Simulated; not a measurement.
# Unfolded bands of Ba₂LuSbO₆

Ba₂LuSbO₆, cubic, space group Fm3̄m (No. 225), a = 8.427 Å. Its primitive cell is twice as large as that of a simpler lattice with five atoms a cell, if the elements that take turns on its sites are counted as one. The map shows how much of each wave vector k of the small cell the states hold. For this picture levels are drawn 160 meV wide (full width at half height); bright means much weight. Calculated with the LDA functional (a plane-wave cutoff of 420 eV and 6 × 6 × 6 k-points). Zero is the highest filled state on the path. Labels are those of the small cell's zone, taken as ideal.

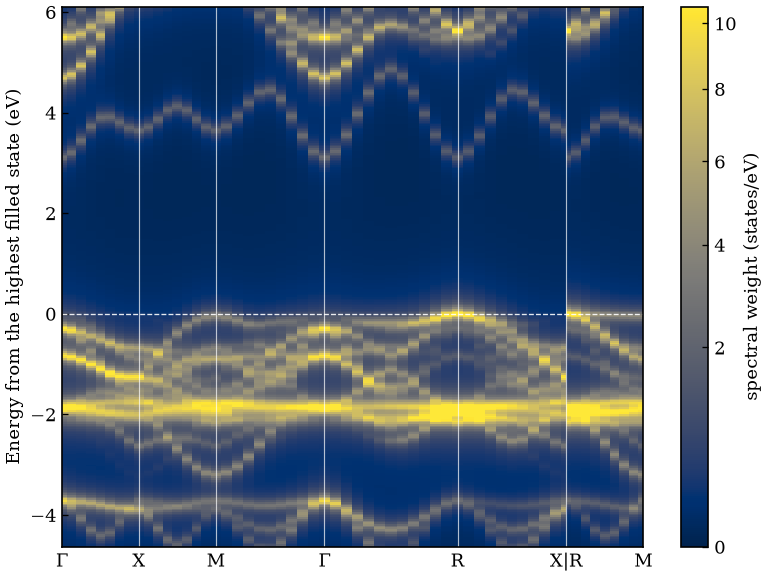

Between −4.6 eV and the highest filled state on the path, 50 % of the weight lies in levels that hold at least 0.8 of a state (levels at one energy counted together), and 19 % in levels under half. Parts of the simple lattice's bands survive, others are split by the order. The gap on this path is 3.11 eV.

## Questions

1. Why are some of the bands faint?

## Answers

1. The true cell is two times as large, so two wave vectors of the small cell fold onto one, and the order mixes their states. A state's shares over them add up to one. A state that is faint here has its weight at the others. Shares near one half mark states that the order mixes from the two.

Gaps from this functional are too small as a rule. At this cell the functional itself gives a pressure of −9 GPa. Spin–orbit coupling is left out; it splits the Lu 4f level in two, over 1 eV apart. LDA also puts this level too high. Whether Ba₂LuSbO₆ takes this structure at room conditions isn't tested here.

Cost of the run (SCF, states at listed k-points, bands and DOS, LDA, Ba2LuSbO6, 10 atoms, k-mesh 6×6×6, cutoff 420 eV, dense mesh 8×8×8): 30 s of wall time on 2 threads of Arm Neoverse V2, shared host.
